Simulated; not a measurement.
TiMo

Input

```
crystal:
  lattice:
    - [1.6252681471, -2.4073716552, 0.0]
    - [1.6252681471, 2.4073716552, 0.0]
    - [0.0, 0.0, 4.3352683541]
  atoms:
    - { symbol: Ti, position: [0.5, 0.5, 0.5] }
    - { symbol: Mo, position: [0.0, 0.0, 0.0] }
basis:
  ecutwfc: 420
kpoints:
  mp_grid: { grid: [16, 16, 10] }
hamiltonian:
  xc: lda
scf:
  occupations: { method: gaussian, width: 0.1 }
output:
  forces: true
  stress: true
  eigenvalues: true
  write_density: true
  write_potential: true
  elf: true
  volumetric_format: npy
```

Run with:

```sh
dft run input.yaml --threads 1 --pin off --max-ram 1331MiB --backend cpu --events-out ev --progress --plain --runs-dir out
```

Below, planes, directions and counts refer to the conventional cell (a = 3.25 Å, b = 4.81 Å, c = 4.34 Å, α = 90.00°, β = 90.00°, γ = 90.00°).

Space group Cmmm; a structure from a database of computed crystals, not necessarily the ambient phase; changed on purpose from its base cell (functional LDA, strained and moved within the space group); computed pressure about −20 GPa in this cell; computed without spin polarisation.

All numbers below come from DFT LDA, scalar-relativistic, plane waves, PAW.

**What will maps of the valence pseudo-density and electron localisation function show?**

Ti–Mo (2.71 Å): ρ is about 0.32 e/Å³ halfway; the ELF is about 0.30 at the midpoint: no shared electron pair shows on this line.

**Does the calculation make it a metal, or give it a gap?**

It is metallic or semimetallic at this level of theory: no gap opens.

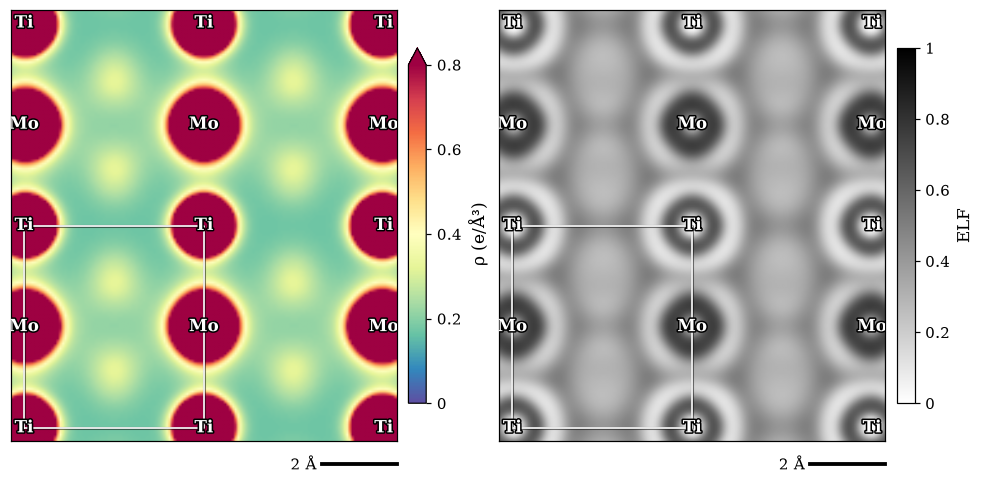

Computed valence pseudo-density and electron localisation function on the (101) plane of the conventional cell, in this order. 

The LDA single point behind this (2 atoms in its input) took 34 s of wall time on one thread (processor not recorded). The program was a development build.
